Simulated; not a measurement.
# Which axis? Three views of BaMg₂As₂

BaMg₂As₂ in the trigonal space group P3̄m1, a = 4.485 Å and c = 7.758 Å. The picture shows the structure after relaxing cell and atoms with r²SCAN.

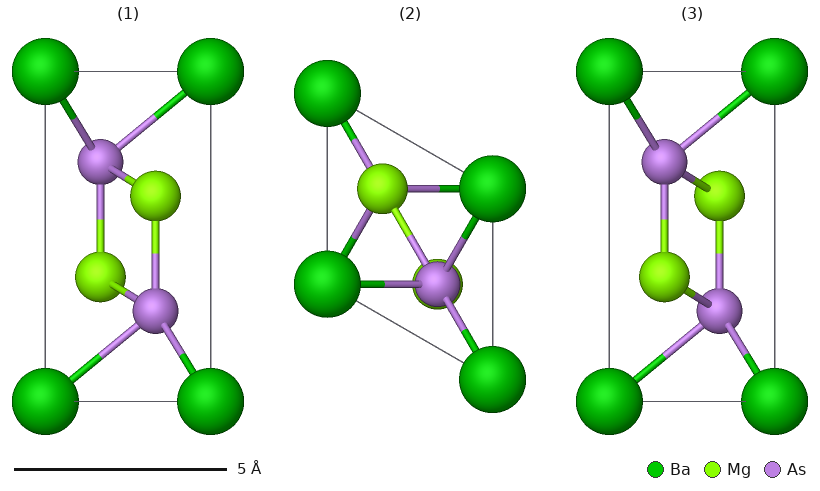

**Which panel looks down c?** Panel (2). Down c the outline of a hexagonal cell is a rhombus with angles of 60° and 120°, 4.48 Å on a side. The other two show rectangles of 3.88 by 7.76 Å, since a and b make an angle of 120° and so one of them is seen foreshortened.

Atoms that lie behind one another merge in such a view: the 12 balls drawn show at 8 places down a, 8 places down b and 6 places down c.

Whether BaMg₂As₂ takes this structure at room conditions isn't tested here.

Cost of the run (cell relaxation, r2SCAN, BaMg2As2, 5 atoms, k-mesh 7×7×4, cutoff 500 eV): 58 s of wall time on 1 thread of Arm Neoverse V1, shared host.
